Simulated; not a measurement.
BBrCl: molecular dynamics

BBrCl, multiplicity 2, SMILES Cl[B]Br, computed with UKS r2SCAN-rvv10/6-31G*.

The geometry comes from this level: PBE0-D4/def2-TZVP. Figures and captions count atoms from 1; the log counts them from 0 in places.

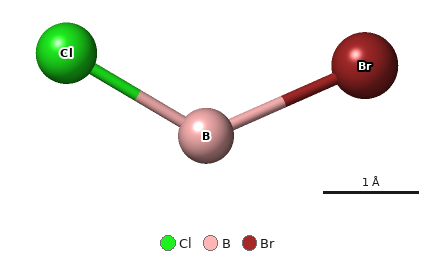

Fig. 1: The input geometry (ball-and-stick view, seen at a tilt). Bond lengths as drawn: B–Br 1.88 Å and B–Cl 1.72 Å.

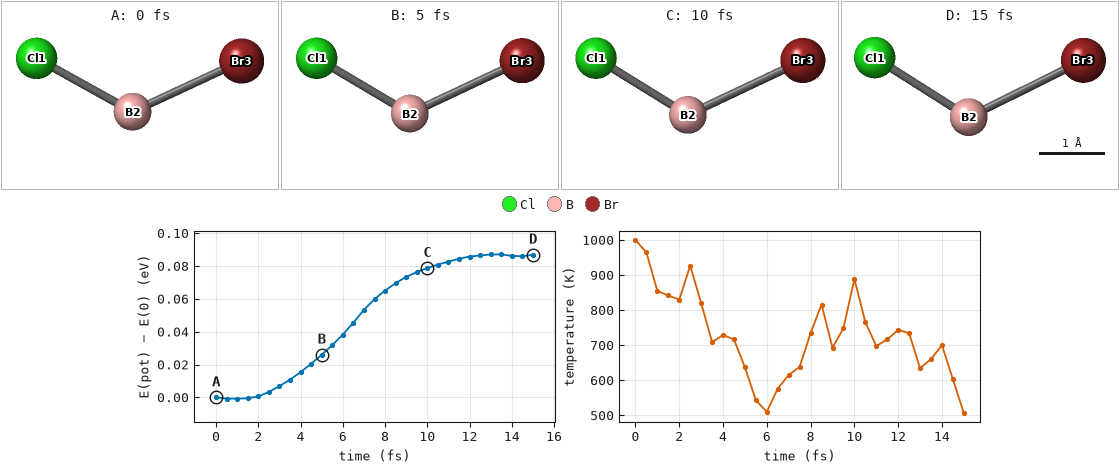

Fig. 2: Frames of the molecular dynamics (ball-and-stick, seen on its broad side) above the curves, on which the letters mark them. The trajectory kept here has 31 frames over 15 fs. The temperature starts at 1000 K, ranges from 507 to 1000 K and averages 705 K over the second half. The potential energy ends 0.087 eV above its first value. After an unweighted best fit of the last frame on the first, the root-mean-square displacement is 0.06 Å.

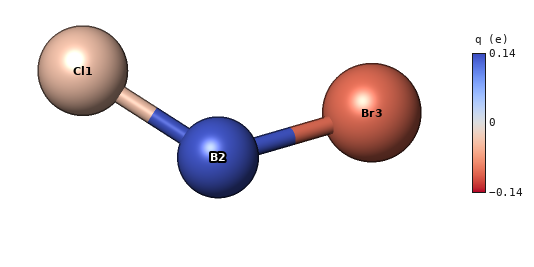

Fig. 3: Mulliken charges, as the colour of each atom (ball-and-stick view, seen at a tilt; atoms are numbered from 1 in the order of the input). By element: Cl −0.04, B +0.13 and Br −0.10 e.

The input that produced these results follows, with the program's output.

The input
```yaml
crystal:
  periodic: [false, false, false]
  atoms:
    - {symbol: Cl, position_ang: [-0.155366, 1.563297, 0.076609]}
    - {symbol: B, position_ang: [-0.479864, -0.085285, -0.269423]}
    - {symbol: Br, position_ang: [0.624329, -1.542812, 0.179614]}
basis:
  gaussian: {orbitals: "6-31G*"}
magnetization: {spin_polarized: true, initial_magnetization: 1}
hamiltonian: {xc: {name: r2SCAN}, dispersion: rvv10}
md: {timestep: 0.5 fs, n_steps: 30, ensemble: nvt_langevin, temperature: 1500, initial_velocities: maxwell_boltzmann, friction: 0.01, seed: 468}
```

Command:
```bash
dft run in.yaml --threads 4 --pin off --events-out ev --progress --plain --max-ram 10444MiB
```

Log
```
Functional definition: r2SCAN+rVV10
  name "r2SCAN+rVV10"
  cite "Furness, Kaplan, Ning, Perdew & Sun, J. Phys. Chem. Lett. 11, 8208 (2020) doi:10.1021/acs.jpclett.0c02405"
  cite "Furness, Kaplan, Ning, Perdew & Sun, J. Phys. Chem. Lett. 11, 9248 (2020) doi:10.1021/acs.jpclett.0c03077"
  cite "Vydrov & Van Voorhis, J. Chem. Phys. 133, 244103 (2010) doi:10.1063/1.3521275"
  cite "Sabatini, Gorni & de Gironcoli, Phys. Rev. B 87, 041108(R) (2013) doi:10.1103/PhysRevB.87.041108"
  cite "Ning et al., Phys. Rev. B 106, 075422 (2022) doi:10.1103/PhysRevB.106.075422"
  parent "r2scan"
  parameter k0 = 0.174
  parameter k1 = 0.065
  parameter a1 = 4.9479
  exchange = r2scan_x(k0 = k0, k1 = k1, a1 = a1)
  correlation = r2scan_c + rvv10(11.95, 0.0093)
718 factors; their error is unknown
mean field evaluation 1: about -83231.9542 eV, gradient 6.6e0 eV
mean field evaluation 2: about -83232.0350 eV, gradient 6.6e0 eV
mean field evaluation 4: about -83232.2855 eV, gradient 7.5e-1 eV
mean field evaluation 8: about -83232.2559 eV, gradient 3.1e-2 eV
mean field evaluation 16: about -83232.2559 eV, gradient 6.6e-5 eV
mean field -83232.25593802 eV, -3058.7289888728 hartree, gradient 6.6e-5 eV, S^2 0.754361; 0 other end points of the search recorded, 0 dependent functions left out
the calculation of the forces begins
reference -83232.25594576 eV, -3058.7289891573 hartree; 29, 28 occupied and 40, 41 virtual orbitals, 718 factors
md step     0: t =     0.00 fs  T =  1000.0 K  F+E_penalty+E_count = -83232.25593802 eV  E_kin = 0.387780 eV  (31 SCF iters)
these checks for a lower state are left out or cut short: starts, cluster_reference, orbital_swaps, neighbouring_geometries, increment
718 factors; their error is unknown
mean field -83232.25661975 eV, -3058.7290139261 hartree, gradient 2.3e-5 eV, S^2 0.754376; 0 other end points of the search recorded, 0 dependent functions left out
the calculation of the forces begins
reference -83232.25662750 eV, -3058.7290142107 hartree; 29, 28 occupied and 40, 41 virtual orbitals, 718 factors
md step     1: t =     0.50 fs  T =   964.7 K  F+E_penalty+E_count = -83232.25661975 eV  E_kin = 0.374108 eV  (37 SCF iters)
[... from here on the SCF iterations and repeated set-up lines of each step are left out, up to the last step ...]
md step     2: t =     1.00 fs  T =   854.9 K  F+E_penalty+E_count = -83232.25667733 eV  E_kin = 0.331528 eV  (38 SCF iters)
md step     3: t =     1.50 fs  T =   842.0 K  F+E_penalty+E_count = -83232.25643065 eV  E_kin = 0.326498 eV  (37 SCF iters)
md step     4: t =     2.00 fs  T =   830.2 K  F+E_penalty+E_count = -83232.25528702 eV  E_kin = 0.321920 eV  (37 SCF iters)
md step     5: t =     2.50 fs  T =   926.8 K  F+E_penalty+E_count = -83232.25257070 eV  E_kin = 0.359396 eV  (36 SCF iters)
md step     6: t =     3.00 fs  T =   820.3 K  F+E_penalty+E_count = -83232.24901198 eV  E_kin = 0.318112 eV  (36 SCF iters)
md step     7: t =     3.50 fs  T =   709.2 K  F+E_penalty+E_count = -83232.24509065 eV  E_kin = 0.275019 eV  (37 SCF iters)
md step     8: t =     4.00 fs  T =   729.1 K  F+E_penalty+E_count = -83232.24052428 eV  E_kin = 0.282737 eV  (37 SCF iters)
md step     9: t =     4.50 fs  T =   716.8 K  F+E_penalty+E_count = -83232.23538162 eV  E_kin = 0.277962 eV  (37 SCF iters)
md step    10: t =     5.00 fs  T =   637.2 K  F+E_penalty+E_count = -83232.22991940 eV  E_kin = 0.247098 eV  (37 SCF iters)
md step    11: t =     5.50 fs  T =   543.0 K  F+E_penalty+E_count = -83232.22406352 eV  E_kin = 0.210574 eV  (38 SCF iters)
md step    12: t =     6.00 fs  T =   510.3 K  F+E_penalty+E_count = -83232.21765922 eV  E_kin = 0.197884 eV  (37 SCF iters)
md step    13: t =     6.50 fs  T =   576.5 K  F+E_penalty+E_count = -83232.21034863 eV  E_kin = 0.223564 eV  (37 SCF iters)
md step    14: t =     7.00 fs  T =   615.2 K  F+E_penalty+E_count = -83232.20259543 eV  E_kin = 0.238574 eV  (37 SCF iters)
md step    15: t =     7.50 fs  T =   638.6 K  F+E_penalty+E_count = -83232.19606568 eV  E_kin = 0.247639 eV  (37 SCF iters)
md step    16: t =     8.00 fs  T =   734.6 K  F+E_penalty+E_count = -83232.19082147 eV  E_kin = 0.284851 eV  (28 SCF iters)
md step    17: t =     8.50 fs  T =   816.1 K  F+E_penalty+E_count = -83232.18633742 eV  E_kin = 0.316479 eV  (32 SCF iters)
md step    18: t =     9.00 fs  T =   693.1 K  F+E_penalty+E_count = -83232.18251891 eV  E_kin = 0.268780 eV  (28 SCF iters)
md step    19: t =     9.50 fs  T =   748.3 K  F+E_penalty+E_count = -83232.17962174 eV  E_kin = 0.290177 eV  (28 SCF iters)
md step    20: t =    10.00 fs  T =   889.3 K  F+E_penalty+E_count = -83232.17716208 eV  E_kin = 0.344854 eV  (37 SCF iters)
md step    21: t =    10.50 fs  T =   765.7 K  F+E_penalty+E_count = -83232.17498972 eV  E_kin = 0.296928 eV  (37 SCF iters)
md step    22: t =    11.00 fs  T =   697.8 K  F+E_penalty+E_count = -83232.17326905 eV  E_kin = 0.270596 eV  (36 SCF iters)
md step    23: t =    11.50 fs  T =   716.7 K  F+E_penalty+E_count = -83232.17146302 eV  E_kin = 0.277909 eV  (37 SCF iters)
md step    24: t =    12.00 fs  T =   743.7 K  F+E_penalty+E_count = -83232.17013676 eV  E_kin = 0.288406 eV  (37 SCF iters)
md step    25: t =    12.50 fs  T =   734.3 K  F+E_penalty+E_count = -83232.16948791 eV  E_kin = 0.284765 eV  (37 SCF iters)
md step    26: t =    13.00 fs  T =   634.6 K  F+E_penalty+E_count = -83232.16887889 eV  E_kin = 0.246103 eV  (38 SCF iters)
md step    27: t =    13.50 fs  T =   660.6 K  F+E_penalty+E_count = -83232.16888134 eV  E_kin = 0.256172 eV  (37 SCF iters)
md step    28: t =    14.00 fs  T =   700.5 K  F+E_penalty+E_count = -83232.16971952 eV  E_kin = 0.271628 eV  (37 SCF iters)
md step    29: t =    14.50 fs  T =   602.9 K  F+E_penalty+E_count = -83232.17001183 eV  E_kin = 0.233779 eV  (37 SCF iters)
these checks for a lower state are left out or cut short: starts, cluster_reference, orbital_swaps, neighbouring_geometries, increment
718 factors; their error is unknown
mean field -83232.16902921 eV, -3058.7257950329 hartree, gradient 1.2e-5 eV, S^2 0.755125; 0 other end points of the search recorded, 0 dependent functions left out
the calculation of the forces begins
reference -83232.16903695 eV, -3058.7257953176 hartree; 29, 28 occupied and 40, 41 virtual orbitals, 718 factors
718 factors; their error is unknown
mean field evaluation 288: about -83232.1690 eV, gradient 5.8e-5 eV
mean field -83232.16902921 eV, -3058.7257950329 hartree, gradient 1.3e-5 eV, S^2 0.755125; 1 other end points of the search recorded, 0 dependent functions left out
the calculation of the forces begins
reference -83232.16903695 eV, -3058.7257953176 hartree; 29, 28 occupied and 40, 41 virtual orbitals, 718 factors
md step    30: t =    15.00 fs  T =   506.6 K  F+E_penalty+E_count = -83232.16902921 eV  E_kin = 0.196454 eV  (32 SCF iters)
Total energy: -83232.16903695 eV, -3058.7257953176 hartree
Atom 0 at    -0.198957     1.601110     0.129013 Å, force    -0.215920    -0.304796    -0.083791 eV/Å
Atom 1 at    -0.651450    -0.060384    -0.121195 Å, force     1.243247    -0.680067     0.304816 eV/Å
Atom 2 at     0.670332    -1.542489     0.147499 Å, force    -1.027327     0.984863    -0.221025 eV/Å
Dipole moment:    -0.041199     0.093631    -0.004914 e Å
```

Trajectory as extended XYZ (Å, eV, eV/Å), 26 of the 31 frames kept, from step=0 to step=30
```
3
Properties=species:S:1:pos:R:3:forces:R:3 step=0 time_fs=0.0 energy=-83232.25594 temperature=1000.0
Cl   -0.1554    1.5633    0.0766    0.0832   0.3669   0.0830
B    -0.4799   -0.0853   -0.2694   -0.2764  -0.1284  -0.1632
Br    0.6243   -1.5428    0.1796    0.1932  -0.2385   0.0802
3
Properties=species:S:1:pos:R:3:forces:R:3 step=1 time_fs=0.5 energy=-83232.25662 temperature=964.7
Cl   -0.1572    1.5628    0.0778    0.0866   0.4113   0.0871
B    -0.4882   -0.0835   -0.2627   -0.2191  -0.2434  -0.1402
Br    0.6261   -1.5427    0.1785    0.1326  -0.1679   0.0531
3
Properties=species:S:1:pos:R:3:forces:R:3 step=2 time_fs=1.0 energy=-83232.25668 temperature=854.9
Cl   -0.1588    1.5623    0.0793    0.0889   0.4551   0.0905
B    -0.4965   -0.0817   -0.2561   -0.1619  -0.3536  -0.1180
Br    0.6278   -1.5425    0.1777    0.0730  -0.1014   0.0275
3
Properties=species:S:1:pos:R:3:forces:R:3 step=4 time_fs=2.0 energy=-83232.25529 temperature=830.2
Cl   -0.1615    1.5620    0.0826    0.0903   0.5253   0.0938
B    -0.5126   -0.0778   -0.2438   -0.0436  -0.5534  -0.0736
Br    0.6309   -1.5420    0.1760   -0.0467   0.0281  -0.0201
3
Properties=species:S:1:pos:R:3:forces:R:3 step=5 time_fs=2.5 energy=-83232.25257 temperature=926.8
Cl   -0.1634    1.5615    0.0842    0.1004   0.5994   0.1035
B    -0.5206   -0.0744   -0.2380    0.0137  -0.7014  -0.0586
Br    0.6323   -1.5417    0.1751   -0.1141   0.1020  -0.0449
3
Properties=species:S:1:pos:R:3:forces:R:3 step=6 time_fs=3.0 energy=-83232.24901 temperature=820.3
Cl   -0.1655    1.5614    0.0859    0.1130   0.6745   0.1141
B    -0.5280   -0.0709   -0.2318    0.0631  -0.8456  -0.0479
Br    0.6336   -1.5416    0.1741   -0.1760   0.1711  -0.0662
3
Properties=species:S:1:pos:R:3:forces:R:3 step=7 time_fs=3.5 energy=-83232.24509 temperature=709.2
Cl   -0.1676    1.5617    0.0872    0.1263   0.7419   0.1239
B    -0.5345   -0.0675   -0.2255    0.1042  -0.9756  -0.0403
Br    0.6348   -1.5415    0.1731   -0.2305   0.2338  -0.0837
3
Properties=species:S:1:pos:R:3:forces:R:3 step=8 time_fs=4.0 energy=-83232.24052 temperature=729.1
Cl   -0.1695    1.5624    0.0883    0.1380   0.8033   0.1320
B    -0.5410   -0.0640   -0.2198    0.1496  -1.1013  -0.0307
Br    0.6363   -1.5413    0.1722   -0.2876   0.2980  -0.1013
3
Properties=species:S:1:pos:R:3:forces:R:3 step=10 time_fs=5.0 energy=-83232.22992 temperature=637.2
Cl   -0.1725    1.5637    0.0903    0.1469   0.8831   0.1372
B    -0.5557   -0.0578   -0.2098    0.2664  -1.3122   0.0017
Br    0.6394   -1.5410    0.1714   -0.4133   0.4290  -0.1389
3
Properties=species:S:1:pos:R:3:forces:R:3 step=11 time_fs=5.5 energy=-83232.22406 temperature=543.0
Cl   -0.1738    1.5643    0.0910    0.1516   0.9187   0.1394
B    -0.5623   -0.0550   -0.2051    0.3181  -1.4062   0.0151
Br    0.6409   -1.5410    0.1710   -0.4697   0.4875  -0.1545
3
Properties=species:S:1:pos:R:3:forces:R:3 step=12 time_fs=6.0 energy=-83232.21766 temperature=510.3
Cl   -0.1752    1.5650    0.0917    0.1602   0.9635   0.1440
B    -0.5680   -0.0520   -0.2004    0.3602  -1.5050   0.0235
Br    0.6424   -1.5412    0.1704   -0.5204   0.5416  -0.1675
3
Properties=species:S:1:pos:R:3:forces:R:3 step=13 time_fs=6.5 energy=-83232.21035 temperature=576.5
Cl   -0.1765    1.5656    0.0922    0.1733   1.0202   0.1509
B    -0.5732   -0.0488   -0.1954    0.3953  -1.6147   0.0279
Br    0.6440   -1.5414    0.1698   -0.5685   0.5945  -0.1788
3
Properties=species:S:1:pos:R:3:forces:R:3 step=14 time_fs=7.0 energy=-83232.20259 temperature=615.2
Cl   -0.1778    1.5663    0.0929    0.1874   1.0779   0.1579
B    -0.5780   -0.0456   -0.1898    0.4268  -1.7232   0.0307
Br    0.6459   -1.5417    0.1693   -0.6142   0.6453  -0.1885
3
Properties=species:S:1:pos:R:3:forces:R:3 step=16 time_fs=8.0 energy=-83232.19082 temperature=734.6
Cl   -0.1810    1.5678    0.0956    0.2017   1.1361   0.1615
B    -0.5869   -0.0416   -0.1779    0.4840  -1.8574   0.0384
Br    0.6500   -1.5419    0.1676   -0.6857   0.7212  -0.1999
3
Properties=species:S:1:pos:R:3:forces:R:3 step=17 time_fs=8.5 energy=-83232.18634 temperature=816.1
Cl   -0.1832    1.5689    0.0974    0.1999   1.1291   0.1575
B    -0.5917   -0.0405   -0.1719    0.5201  -1.8860   0.0468
Br    0.6521   -1.5421    0.1664   -0.7200   0.7570  -0.2043
3
Properties=species:S:1:pos:R:3:forces:R:3 step=18 time_fs=9.0 energy=-83232.18252 temperature=693.1
Cl   -0.1856    1.5705    0.0993    0.1930   1.1032   0.1507
B    -0.5967   -0.0396   -0.1666    0.5608  -1.8946   0.0578
Br    0.6541   -1.5422    0.1653   -0.7538   0.7914  -0.2085
3
Properties=species:S:1:pos:R:3:forces:R:3 step=19 time_fs=9.5 energy=-83232.17962 temperature=748.3
Cl   -0.1880    1.5723    0.1012    0.1803   1.0564   0.1408
B    -0.6016   -0.0391   -0.1617    0.6058  -1.8797   0.0716
Br    0.6559   -1.5423    0.1642   -0.7861   0.8233  -0.2124
3
Properties=species:S:1:pos:R:3:forces:R:3 step=20 time_fs=10.0 energy=-83232.17716 temperature=889.3
Cl   -0.1903    1.5748    0.1036    0.1592   0.9797   0.1262
B    -0.6072   -0.0389   -0.1569    0.6628  -1.8370   0.0906
Br    0.6576   -1.5425    0.1632   -0.8219   0.8574  -0.2168
3
Properties=species:S:1:pos:R:3:forces:R:3 step=22 time_fs=11.0 energy=-83232.17327 temperature=697.8
Cl   -0.1937    1.5801    0.1092    0.1037   0.7868   0.0917
B    -0.6182   -0.0391   -0.1489    0.7861  -1.7030   0.1331
Br    0.6606   -1.5425    0.1605   -0.8898   0.9162  -0.2248
3
Properties=species:S:1:pos:R:3:forces:R:3 step=23 time_fs=11.5 energy=-83232.17146 temperature=716.7
Cl   -0.1952    1.5826    0.1122    0.0764   0.6946   0.0759
B    -0.6229   -0.0394   -0.1455    0.8418  -1.6339   0.1517
Br    0.6621   -1.5423    0.1591   -0.9183   0.9393  -0.2276
3
Properties=species:S:1:pos:R:3:forces:R:3 step=24 time_fs=12.0 energy=-83232.17014 temperature=743.7
Cl   -0.1966    1.5852    0.1151    0.0440   0.5857   0.0573
B    -0.6277   -0.0402   -0.1422    0.9013  -1.5449   0.1725
Br    0.6636   -1.5421    0.1575   -0.9453   0.9592  -0.2298
3
Properties=species:S:1:pos:R:3:forces:R:3 step=25 time_fs=12.5 energy=-83232.16949 temperature=734.3
Cl   -0.1975    1.5879    0.1179    0.0030   0.4479   0.0341
B    -0.6328   -0.0421   -0.1389    0.9676  -1.4234   0.1972
Br    0.6649   -1.5421    0.1559   -0.9706   0.9755  -0.2313
3
Properties=species:S:1:pos:R:3:forces:R:3 step=26 time_fs=13.0 energy=-83232.16888 temperature=634.6
Cl   -0.1981    1.5908    0.1205   -0.0411   0.2975   0.0094
B    -0.6375   -0.0446   -0.1357    1.0344  -1.2869   0.2229
Br    0.6661   -1.5423    0.1544   -0.9933   0.9893  -0.2323
3
Properties=species:S:1:pos:R:3:forces:R:3 step=28 time_fs=14.0 energy=-83232.16972 temperature=700.5
Cl   -0.1989    1.5965    0.1250   -0.1312  -0.0163  -0.0402
B    -0.6448   -0.0518   -0.1291    1.1481  -0.9788   0.2687
Br    0.6685   -1.5425    0.1509   -1.0169   0.9951  -0.2286
3
Properties=species:S:1:pos:R:3:forces:R:3 step=29 time_fs=14.5 energy=-83232.17001 temperature=602.9
Cl   -0.1989    1.5990    0.1271   -0.1775  -0.1745  -0.0645
B    -0.6483   -0.0564   -0.1254    1.1992  -0.8144   0.2893
Br    0.6693   -1.5425    0.1490   -1.0218   0.9889  -0.2248
3
Properties=species:S:1:pos:R:3:forces:R:3 step=30 time_fs=15.0 energy=-83232.16903 temperature=506.6
Cl   -0.1990    1.6011    0.1290   -0.2159  -0.3048  -0.0838
B    -0.6514   -0.0604   -0.1212    1.2432  -0.6801   0.3048
Br    0.6703   -1.5425    0.1475   -1.0273   0.9849  -0.2210
```

Key numbers

| quantity | value |
| --- | --- |
| outcome | finished |
| mean temperature over the second half | 705 K |
| trajectory | 30 steps, 15 fs |
| ensemble | nvt_langevin |
| temperature in the input | 1500 K |
| time step | 0.5 fs |
| potential energy (last step) | −83232.1690 eV |
| ⟨S²⟩ (last step) | 0.755 |
| SCF solution under orbital rotations (last step) | stable |
| largest force (length of the vector) (last step) | 1.450 eV/Å |
| dipole moment (last step) | 0.49 D |
| hardware | 4 threads of Arm Neoverse V1, 23 GiB of memory available, shared host |
| wall time | 69 s (CPU time 4.3 min) |
| peak memory | 0.25 GiB |

So short a trajectory is not equilibrated. The logged temperature at the start can lie below the typed one, since it is counted over all degrees of freedom. The mean temperature stays far from the 1500 K of the thermostat over the second half: the run isn't equilibrated.
